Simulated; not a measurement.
Run report: C2H6AlIO, single-point calculation

C2H6AlIO, SMILES CC[O][AlH][I], computed with RKS r2SCAN-D4/def2-TZVPP.

The geometry comes from this level: PBE0-D4/def2-TZVP. Figures and captions count atoms from 1; the log counts them from 0 in places.

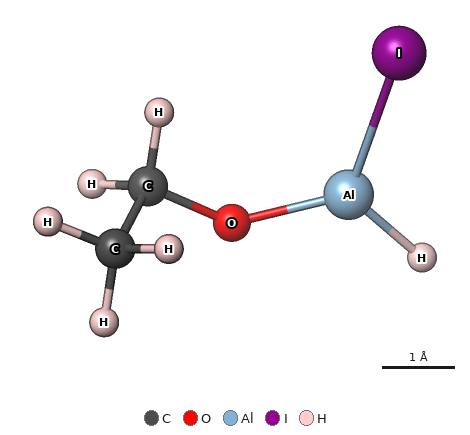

Fig. 1: The input geometry (ball-and-stick view, seen at a tilt). Sticks mark near contacts. Bond lengths as drawn: Al–H 1.57 Å, Al–I 2.47 Å, Al–O 1.67 Å, C–C 1.51 Å, C–H 1.09 to 1.10 Å and C–O 1.41 Å.

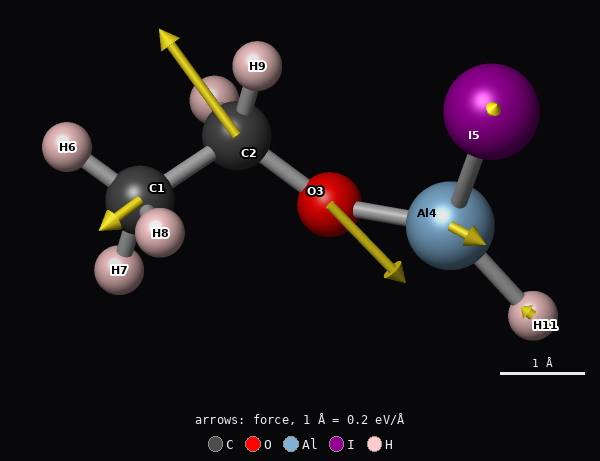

Fig. 2: Forces on the atoms as yellow arrows (ball-and-stick view, seen at a tilt; atoms are numbered from 1 in the order of the input); the smallest are left out. The largest act on C2 (0.32 eV/Å); O3 (0.28 eV/Å); C1 (0.13 eV/Å); Al4 (0.10 eV/Å). The geometry is not a stationary point of this energy.

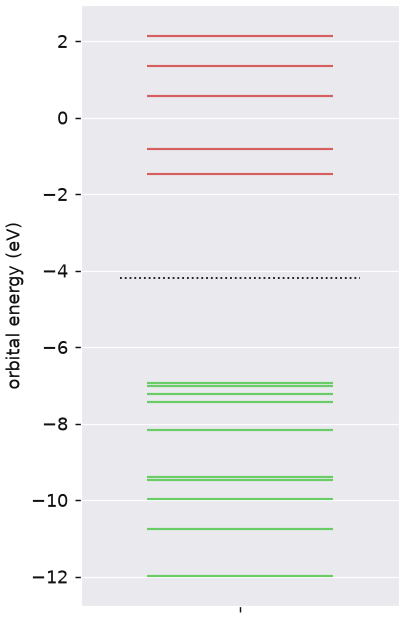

Fig. 3: Orbital energies near the frontier; the dotted line parts filled from empty levels, and levels within 0.02 eV of each other stand side by side. Highest filled −6.93 eV, lowest empty −1.47 eV, 5.46 eV apart.

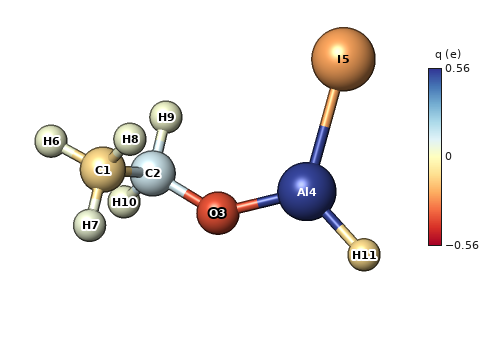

Fig. 4: Mulliken charges, as the colour of each atom (ball-and-stick view, seen on its broad side; atoms are numbered from 1 in the order of the input). By element: C −0.12 to +0.14, O −0.38, Al +0.53, I −0.24 and H −0.12 to +0.05 e.

The input that produced these results follows, with the program's output.

### The input
```yaml
crystal:
  periodic: [false, false, false]
  atoms:
    - {symbol: C, position_ang: [0.152486, -0.641841, 1.476730]}
    - {symbol: C, position_ang: [-0.620328, 0.261443, 0.543657]}
    - {symbol: O, position_ang: [-0.592251, -0.230336, -0.773144]}
    - {symbol: Al, position_ang: [0.216882, 0.161908, -2.185662]}
    - {symbol: I, position_ang: [1.762010, 2.094210, -2.151187]}
    - {symbol: H, position_ang: [0.080617, -0.279491, 2.505371]}
    - {symbol: H, position_ang: [-0.242120, -1.659317, 1.439696]}
    - {symbol: H, position_ang: [1.209389, -0.671725, 1.199661]}
    - {symbol: H, position_ang: [-0.211635, 1.279460, 0.584587]}
    - {symbol: H, position_ang: [-1.668079, 0.318522, 0.859186]}
    - {symbol: H, position_ang: [-0.021772, -0.689834, -3.478295]}
basis:
  gaussian: {orbitals: def2-TZVPP}
hamiltonian: {xc: r2scan, dispersion: d4}
output: {forces: true, orbitals: {seedname: orbitals}}
```

Launch command:
```bash
dft run in.yaml --threads 4 --pin off --events-out ev --progress --plain --max-ram 10444MiB
```

### Output
```
Functional definition: r2SCAN
  name "r2SCAN"
  cite "Furness, Kaplan, Ning, Perdew & Sun, J. Phys. Chem. Lett. 11, 8208 (2020) doi:10.1021/acs.jpclett.0c02405"
  cite "Furness, Kaplan, Ning, Perdew & Sun, J. Phys. Chem. Lett. 11, 9248 (2020) doi:10.1021/acs.jpclett.0c03077"
  parent r2scan
  parameter k0 = 0.174
  parameter k1 = 0.065
  parameter a1 = 4.9479
  exchange = r2scan_x(k0 = k0, k1 = k1, a1 = a1)
  correlation = r2scan_c
1501 factors; their error is unknown
mean field evaluation 1: about -18910.8599 eV, gradient 7.3e1 eV
mean field evaluation 2: about -18841.7391 eV, gradient 1.8e2 eV
mean field evaluation 4: about -18921.5191 eV, gradient 1.4e1 eV
mean field evaluation 8: about -18921.8672 eV, gradient 1.4e-1 eV
mean field evaluation 16: about -18921.8365 eV, gradient 5.4e-4 eV
mean field -18921.83645590 eV, -695.3646640728 hartree, gradient 2.9e-5 eV, S^2 0.000000; 0 other end points of the search recorded, 0 dependent functions left out
the calculation of the forces begins
reference -18921.83647012 eV, -695.3646645954 hartree; 32, 32 occupied and 237, 237 virtual orbitals, 1501 factors
Total energy: -18921.89732010 eV, -695.3669007911 hartree
Atom 0 at     0.152486    -0.641841     1.476730 Å, force     0.063134    -0.086023     0.077382 eV/Å
Atom 1 at    -0.620328     0.261443     0.543657 Å, force    -0.074277     0.182070     0.252166 eV/Å
Atom 2 at    -0.592251    -0.230336    -0.773144 Å, force    -0.027063    -0.141983    -0.234342 eV/Å
Atom 3 at     0.216882     0.161908    -2.185662 Å, force     0.026523    -0.013932    -0.095269 eV/Å
Atom 4 at     1.762010     2.094210    -2.151187 Å, force     0.023608     0.028111    -0.005748 eV/Å
Atom 5 at     0.080617    -0.279491     2.505371 Å, force     0.002103    -0.006566    -0.019452 eV/Å
Atom 6 at    -0.242120    -1.659317     1.439696 Å, force     0.006566     0.016962    -0.000669 eV/Å
Atom 7 at     1.209389    -0.671725     1.199661 Å, force    -0.014828     0.000944    -0.001791 eV/Å
Atom 8 at    -0.211635     1.279460     0.584587 Å, force     0.002757     0.009491    -0.003363 eV/Å
Atom 9 at    -1.668079     0.318522     0.859186 Å, force    -0.006054    -0.001827    -0.004319 eV/Å
Atom 10 at    -0.021772    -0.689834    -3.478295 Å, force    -0.002468     0.012754     0.035405 eV/Å
Dipole moment:    -0.094293    -0.065209     0.201405 e Å
```

### Summary

```tsv
quantity	value
outcome	converged
total energy	−18921.8973 eV
mean-field energy	−18921.8365 eV
dispersion energy	−0.0608 eV
SCF solution under orbital rotations	stable
HOMO	−6.93 eV
LUMO	−1.47 eV
largest force (length of the vector)	0.320 eV/Å
dipole moment	1.11 D
hardware	4 threads of Arm Neoverse V1, 23 GiB of memory available, shared host
wall time	7 s (CPU time 25 s)
peak memory	0.4 GiB
```
